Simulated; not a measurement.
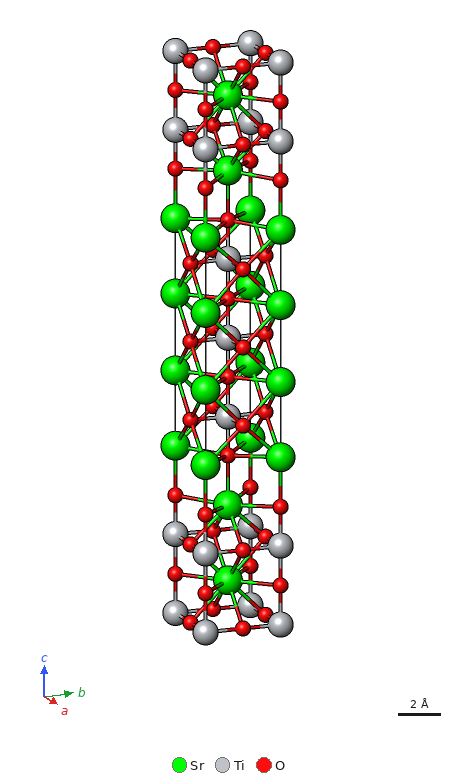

Fig. 1: The structure (ball-and-stick view of the cell 2 times as large as that of the calculation, set on its symmetry axes, seen slightly off an axis).

**Field-gradient calculation, with input and output: Sr$_{4}$Ti$_{3}$O$_{10}$**

Sr$_{4}$Ti$_{3}$O$_{10}$ (17 atoms in the cell), computed with DFT PBE, scalar-relativistic, plane waves, PAW, no spin polarisation.

The structure derives from a Materials Project entry.

The input
```yaml
crystal:
  lattice:
    - [-1.9677086665, 1.9677086665, 14.1633489549]
    - [1.9677086665, -1.9677086665, 14.1633489549]
    - [1.9677086665, 1.9677086665, -14.1633489549]
  atoms:
    - { symbol: Sr, position: [0.5684280034, 0.5684280034, 0.0] }
    - { symbol: Sr, position: [0.4315719966, 0.4315719966, 0.0] }
    - { symbol: Sr, position: [0.2976491145, 0.2976491145, 0.0] }
    - { symbol: Sr, position: [0.7023508855, 0.7023508855, 0.0] }
    - { symbol: Ti, position: [0.0, 0.0, 0.0] }
    - { symbol: Ti, position: [0.8596273952, 0.8596273952, 0.0] }
    - { symbol: Ti, position: [0.1403726048, 0.1403726048, 0.0] }
    - { symbol: O, position: [0.6391389274, 0.1391389274, 0.5] }
    - { symbol: O, position: [0.790543484, 0.790543484, 0.0] }
    - { symbol: O, position: [0.209456516, 0.209456516, 0.0] }
    - { symbol: O, position: [0.0, 0.5, 0.5] }
    - { symbol: O, position: [0.5, 0.0, 0.5] }
    - { symbol: O, position: [0.0695003273, 0.0695003273, 0.0] }
    - { symbol: O, position: [0.9304996727, 0.9304996727, 0.0] }
    - { symbol: O, position: [0.1391389274, 0.6391389274, 0.5] }
    - { symbol: O, position: [0.8608610726, 0.3608610726, 0.5] }
    - { symbol: O, position: [0.3608610726, 0.8608610726, 0.5] }
basis:
  ecutwfc: 420
kpoints:
  mp_grid: { grid: [10, 10, 10] }
hamiltonian:
  xc: pbe
scf:
  occupations: { method: fixed }
output:
  forces: true
  stress: true
  eigenvalues: true
  efg: {}
checkpoint:
  read: start.run
  write: ck
  compress: false
  write_wavefunctions: false
  write_every: 100000
```

Machine: 4 threads of Arm Neoverse V1, 24 GiB of memory available, shared host.

Command:
```bash
dft run input.yaml --threads 4 --pin off --max-ram 10240MiB --backend cpu --events-out ev --progress --plain --runs-dir out
```

The program's output
```
Warning: checkpoint.read: basis.fft_grid_basis: the saved state records [[1, -1, 0], [0, 1, 0], [1, 0, 1]]; without it this run's FFT boxes would lie on [[1, 0, 1], [0, 1, 1], [0, 0, 1]]; this run lays them on the saved basis, on which the saved density and orbitals are stored
Sr: output.efg is read without spin–orbit coupling, which moves field gradients at and beside such atoms by some per cent and up to a factor of two; PAW files take it under magnetization.noncollinear and magnetization.spin_orbit
Engine: dft, aarch64-unknown-linux-gnu
Pseudopotentials: kind: paw
Pseudopotential: Sr, paw, valence charge 10, recommended cutoff 420 eV (normal), Sr.paw
Pseudopotential: Ti, paw, valence charge 12, recommended cutoff 420 eV (normal), Ti.paw
Pseudopotential: O, paw, valence charge 6, recommended cutoff 420 eV (normal), O.paw
Functional definition: PBE
  parameter kappa = 0.804
  parameter beta = 0.06672455060314922
  exchange = pbe_x(kappa = kappa, mu = beta*pi^2/3)
  correlation = pbe_c(beta = beta)
Crystal: 17 atoms, lattice volume = 219.355 Å³
Basis set: ecut = 420 eV, 4291 PW (Γ), FFT grids on a1−a2, a2, a1+a3, exchange–correlation on 80×200×54 points (8 copies of the dense FFT grid, shifted against one another)
Bands: 85, of which v1, the nominal top of the filled ones, is band 68 counted from 1 (67 counted from 0)
Symmetry: 16 space group operations
Space group: I4/mmm (ITA 139), of the structure as read, at distance tolerance 6.0e-5 Å
k-points: 102 of 1000
Non-local potential: Sr, projectors of the file, l = 0: 3, l = 1: 2, l = 2: 2
Non-local potential: Ti, projectors of the file, l = 0: 3, l = 1: 2, l = 2: 3, l = 3: 1
Non-local potential: O, projectors of the file, l = 0: 2, l = 1: 2, l = 2: 1
PAW form: soft (Blöchl's): semilocal exchange-correlation on the pseudo side does not see the compensation charge
PAW one-centre angular grid: Sr, 110 points (default); XC on 64 Gauss nodes
PAW one-centre angular grid: Ti, 590 points (default); XC on 64 Gauss nodes
PAW one-centre angular grid: O, 110 points (default); XC on 64 Gauss nodes
Initial density: read from a saved state, or passed on in memory by an earlier SCF of this step, an earlier step, the calling program or the single point that the run made first
Stability of the state it starts from, as read at its close in the unpolarized treatment: not read negative (Ritz values of 1 − χ₀K, real part plus size of imaginary part, from 0.99 to 4.5, by its mixing steps under the symmetry group of the SCF that read it)
Initial wavefunctions: pseudopotential atomic-orbital guess
Functional: x = pbe(κ = 0.804, μ = 0.2195149727645171), c = pbe(β = 0.06672455060314922)
iter 1 solved again at ethr=3.50e-7 eV; its pass at ethr=3.10e-3 eV (dr2=4.76e-4 eV) is discarded
SCF iter   1: F=—  HF=-27378.353517 eV  |F-HF|=—  |Δ(HF+E_count)|=         —  Δρ=2.94e-6  dr2=2.01e-8  ethr=3.50e-7  ⟨swp⟩=4.0  Hψ=54276  notcnv=0  defer=1511
eigensolver tolerance schedule: the retry pair's looser diagonalisation over-reported the residual by 23727.15 of it (diagonalisation noise at an unbounded share of the residual, at the tolerance the schedule requests for it); recorded, not acted on — ethr = c·dr2/N_el stays at c = 1.0e-1
preconditioner: auto → Resta (q_TF=auto, 2.519 Å⁻¹)  ε∞=5.2  [insulator: Δε(μ)=1.850 eV  Ē_g=12.453 eV  n_scr=62 (ndim 8)  ℏωp=25.6 eV  f_vac=0.014  ε∞_Penn≈5.2]
SCF iter   2: F=—  HF=-27378.353918 eV  |F-HF|=—  |Δ(HF+E_count)|=   4.01e-4  Δρ=3.56e-6  dr2=2.40e-8  ethr=1.48e-11  ⟨swp⟩=16.7  Hψ=61796  notcnv=0
SCF iter   3: F=-27378.353918 eV  HF=-27378.353918 eV  |F-HF|=2.86e-9  |Δ(HF+E_count)|=   4.38e-9  Δρ=1.28e-6  dr2=3.38e-9  ethr=1.48e-11  ⟨swp⟩=2.0  Hψ=24583  notcnv=0
SCF 1 converged in 3 iterations: F = -27378.353918 eV  dr2 = 3.38e-9
  greatest PAW one-centre occupation: 0.999 electrons in one spin orbital (limit 2), on the Ti atom at site 4 (counted from 0), in its partial waves of l = 0
SCF converged after 3 iterations
Free energy (F): -27378.353918 eV
Harris-Foulkes:  -27378.353918 eV  (|F-HF|=2.86e-9)
Internal energy: -27378.353918 eV  (E = F + TS)
E sigma→0 (E₀):  -27378.353918 eV
Fermi energy:    9.271560 eV
--- Per-component energies (eV) ---
  E_band       = -739.057642
  E_kinetic    = 3560.035699
  E_local      = -9169.689249  (includes V_loc(G=0)·N_el)
  E_nonlocal   = 1293.636532
  E_hartree    = 3284.173776
  E_xc         = -1737.194833
  E_vxc        = -1973.735570  (∫ρ·V_xc dr)
  E_paw        = -15492.581894  (= ΣΔE_a)
  E_vpaw       = -1017.673324  (= ΣTr[D̂ρ^β])
  E_aug_tail   = 0.024859  (compensation charges beyond the density's cutoff)
  E_ewald      = -9116.758808
  E_smearing   = -0.000000  (= −TS)
  E_closure    = 0.000000  (closes the sum)
  Σ components = -27378.353918   (vs F -27378.353918, Δ=0.00e0)
--- Forces (eV/Å), atoms counted from 1 ---
  atom   1  Sr     0.00000000    -0.00000000     0.00007030
  atom   2  Sr    -0.00000000    -0.00000000    -0.00007030
  atom   3  Sr    -0.00000000     0.00000000     0.00034659
  atom   4  Sr    -0.00000000     0.00000000    -0.00034659
  atom   5  Ti     0.00000000     0.00000000     0.00000000
  atom   6  Ti     0.00000000     0.00000000    -0.00031621
  atom   7  Ti    -0.00000000     0.00000000     0.00031621
  atom   8  O      0.00000000     0.00000000     0.00007893
  atom   9  O      0.00000000     0.00000000     0.00048008
  atom  10  O      0.00000000     0.00000000    -0.00048008
  atom  11  O     -0.00000000     0.00000000     0.00000000
  atom  12  O     -0.00000000     0.00000000     0.00000000
  atom  13  O      0.00000000    -0.00000000    -0.00023428
  atom  14  O      0.00000000    -0.00000000     0.00023428
  atom  15  O      0.00000000    -0.00000000     0.00007893
  atom  16  O     -0.00000000     0.00000000    -0.00007893
  atom  17  O      0.00000000    -0.00000000    -0.00007893
  max |Σ_I F_I| component: 1.36e-19 eV/Å
--- Stress (GPa, compression-positive) ---
        0.004669       0.000000      -0.000000
        0.000000       0.004669      -0.000000
        0.000000       0.000000       0.005868
  P = ⅓ Tr σ = 0.0051 GPa (0.051 kbar)
--- PAW observables at the nuclei: V_zz in 10²¹ V/m², potentials from the cell's mean, atoms counted from 1 ---
  atom   1  Sr V_zz =    +0.794866   η = 0.0000   by run symmetry: allowed
            electrostatic potential = -5511.787468 V   contact ρ = none
  atom   2  Sr V_zz =    +0.794866   η = 0.0000   by run symmetry: allowed
            electrostatic potential = -5511.787468 V   contact ρ = none
  atom   3  Sr V_zz =    -4.459170   η = 0.0000   by run symmetry: allowed
            electrostatic potential = -5511.848969 V   contact ρ = none
  atom   4  Sr V_zz =    -4.459170   η = 0.0000   by run symmetry: allowed
            electrostatic potential = -5511.848969 V   contact ρ = none
  atom   5  Ti V_zz =    -0.386689   η = 0.0000   by run symmetry: allowed
            electrostatic potential = -2528.494263 V   contact ρ = none
  atom   6  Ti V_zz =    -0.673307   η = 0.0000   by run symmetry: allowed
            electrostatic potential = -2528.410389 V   contact ρ = none
  atom   7  Ti V_zz =    -0.673307   η = 0.0000   by run symmetry: allowed
            electrostatic potential = -2528.410389 V   contact ρ = none
  atom   8  O  V_zz =    +1.540472   η = 0.5150   by run symmetry: allowed
            electrostatic potential = -625.934968 V   contact ρ = none
  atom   9  O  V_zz =    -0.580207   η = 0.0000   by run symmetry: allowed
            electrostatic potential = -626.184578 V   contact ρ = none
  atom  10  O  V_zz =    -0.580207   η = 0.0000   by run symmetry: allowed
            electrostatic potential = -626.184578 V   contact ρ = none
  atom  11  O  V_zz =    +1.507090   η = 0.2989   by run symmetry: allowed
            electrostatic potential = -626.076712 V   contact ρ = none
  atom  12  O  V_zz =    +1.507090   η = 0.2989   by run symmetry: allowed
            electrostatic potential = -626.076712 V   contact ρ = none
  atom  13  O  V_zz =    +1.498461   η = 0.0000   by run symmetry: allowed
            electrostatic potential = -626.194556 V   contact ρ = none
  atom  14  O  V_zz =    +1.498461   η = 0.0000   by run symmetry: allowed
            electrostatic potential = -626.194556 V   contact ρ = none
  atom  15  O  V_zz =    +1.540472   η = 0.5150   by run symmetry: allowed
            electrostatic potential = -625.934968 V   contact ρ = none
  atom  16  O  V_zz =    +1.540472   η = 0.5150   by run symmetry: allowed
            electrostatic potential = -625.934968 V   contact ρ = none
  atom  17  O  V_zz =    +1.540472   η = 0.5150   by run symmetry: allowed
            electrostatic potential = -625.934968 V   contact ρ = none
--- Band table (eV; the first three rows and the last of 102) ---
  k-point 0: bands = ["-47.1595", "-47.1595", "-47.0784", "-23.5196", "-23.5063", "-23.4636", "-23.4611", "-23.4327", "-23.4327", "-23.4327", "-23.4327", "-23.3345", "-23.3345", "-23.3300", "-23.3289", "-23.2959", "-8.2851", "-8.2765", "-8.0254", "-7.1972", "-7.1964", "-7.0551", "-7.0135", "-6.7455", "-6.7348", "-6.5520", "-5.5270", "-5.5270", "-5.4316", "-5.4316", "-5.3983", "-5.3983", "-5.3913", "-5.3913", "-5.3649", "-5.1624", "-4.9438", "-4.8639", "5.5062", "6.2066", "6.4114", "6.4114", "6.4242", "6.4242", "6.5620", "6.5620", "6.6200", "6.7655", "7.3880", "7.3888", "7.3888", "7.4025", "7.5809", "7.7358", "7.7358", "7.7942", "7.8603", "7.8603", "7.9588", "8.2026", "8.2026", "8.5878", "8.5878", "8.6683", "8.6683", "8.9416", "8.9457", "8.9457", "11.1213", "11.1395", "11.3035", "11.5094", "11.5094", "12.2413", "12.2413", "12.7355", "12.7355", "13.4622", "13.4671", "13.5788", "13.7063", "14.0088", "14.1818", "14.7124", "14.9162"]
  k-point 1: bands = ["-47.1592", "-47.1592", "-47.0781", "-23.5175", "-23.4954", "-23.4855", "-23.4787", "-23.4387", "-23.4387", "-23.4164", "-23.4131", "-23.3446", "-23.3403", "-23.3323", "-23.3228", "-23.3012", "-8.2104", "-8.1903", "-7.9814", "-7.2022", "-7.2004", "-7.0909", "-7.0095", "-6.8137", "-6.7990", "-6.6454", "-5.5236", "-5.4549", "-5.4071", "-5.4058", "-5.3942", "-5.3705", "-5.3697", "-5.3284", "-5.2726", "-5.1102", "-4.9256", "-4.8994", "5.4821", "6.0346", "6.1895", "6.3090", "6.3389", "6.3812", "6.3848", "6.3879", "6.5347", "6.7176", "6.8434", "7.0355", "7.1043", "7.3059", "7.4946", "7.6057", "7.7841", "7.8883", "7.9649", "7.9990", "8.1294", "8.1646", "8.2054", "8.2828", "8.3417", "8.4309", "8.5206", "8.5527", "8.7142", "8.9178", "11.5039", "11.5128", "11.6516", "11.6657", "11.6716", "12.2634", "12.2982", "12.7487", "12.7659", "13.9044", "13.9131", "13.9246", "14.0392", "14.3213", "14.5122", "14.9076", "15.2333"]
  k-point 2: bands = ["-47.1587", "-47.1587", "-47.0776", "-23.5231", "-23.5093", "-23.4767", "-23.4670", "-23.4542", "-23.4542", "-23.4082", "-23.3932", "-23.3557", "-23.3543", "-23.3457", "-23.3230", "-23.3125", "-8.0306", "-7.9614", "-7.8346", "-7.2196", "-7.2102", "-7.1118", "-6.9919", "-6.8874", "-6.8819", "-6.7481", "-5.5513", "-5.4329", "-5.4203", "-5.4106", "-5.3820", "-5.3624", "-5.3015", "-5.1591", "-5.1344", "-5.0639", "-4.9586", "-4.8586", "5.4085", "5.5973", "5.7005", "5.9661", "5.9993", "6.1293", "6.1579", "6.2507", "6.3202", "6.4109", "6.4217", "6.6513", "6.7651", "6.7927", "6.8532", "7.0648", "7.0707", "7.2782", "7.8036", "7.9606", "8.0826", "8.1448", "8.3127", "8.3242", "8.4112", "8.4127", "8.4622", "8.6330", "8.6472", "8.7481", "12.0692", "12.0747", "12.1936", "12.2118", "12.3538", "12.4330", "12.5185", "12.8612", "12.9115", "14.2724", "14.8870", "14.9619", "15.0752", "15.0815", "15.0830", "15.2977", "15.9296"]
  k-point 101: bands = ["-47.1595", "-47.1595", "-47.0784", "-23.5242", "-23.4910", "-23.4838", "-23.4514", "-23.4327", "-23.4327", "-23.4327", "-23.4327", "-23.3345", "-23.3345", "-23.3326", "-23.3263", "-23.2960", "-8.3197", "-8.2301", "-8.0396", "-7.1972", "-7.1964", "-7.0135", "-6.9989", "-6.8957", "-6.6085", "-6.5791", "-5.5274", "-5.5274", "-5.4210", "-5.4210", "-5.4163", "-5.4163", "-5.3967", "-5.3836", "-5.3836", "-5.1133", "-4.9291", "-4.8988", "5.5556", "6.1276", "6.4076", "6.4076", "6.4295", "6.4295", "6.5620", "6.5620", "6.6452", "6.7609", "7.1946", "7.3722", "7.3722", "7.4164", "7.5580", "7.6800", "7.6800", "7.9675", "8.0708", "8.0708", "8.0741", "8.0741", "8.2416", "8.5919", "8.5919", "8.6550", "8.6550", "8.6725", "8.9323", "8.9323", "11.1250", "11.1355", "11.3039", "11.6300", "11.6300", "12.0564", "12.0564", "12.8118", "12.8118", "13.4608", "13.4675", "13.5785", "13.9422", "13.9902", "14.0175", "14.6509", "14.8773"]
```

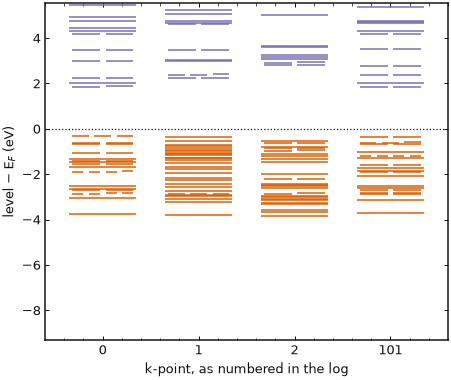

Fig. 2: Kohn–Sham levels near the Fermi level (dotted) at the few k-points that the log prints; levels within 0.02 eV of each other stand side by side. Among these points the highest filled and lowest empty levels are 2.18 eV apart; the gap on the full mesh, 1.85 eV, has an edge at a point that isn't printed.

Results in brief

- outcome: converged
- space group (tolerance 0.01 Å): I4/mmm (139)
- electrons treated: 136
- free energy: −27378.3539 eV
- Fermi energy: 9.272 eV
- gap on the k-point mesh: 1.85 eV
- pressure: 0.01 GPa
- field gradient V_zz (10²¹ V/m²): Sr 0.79, Sr 0.79, Sr −4.46, Sr −4.46, Ti −0.39, Ti −0.67, Ti −0.67, O 1.54 (the first 8 of 17 sites)
- largest force (length of the vector): under 0.001 eV/Å
- wall time: 48 s (CPU time 2.9 min)
- peak memory: 1.6 GiB

Notes

The program warns: the field gradients leave out spin–orbit coupling.
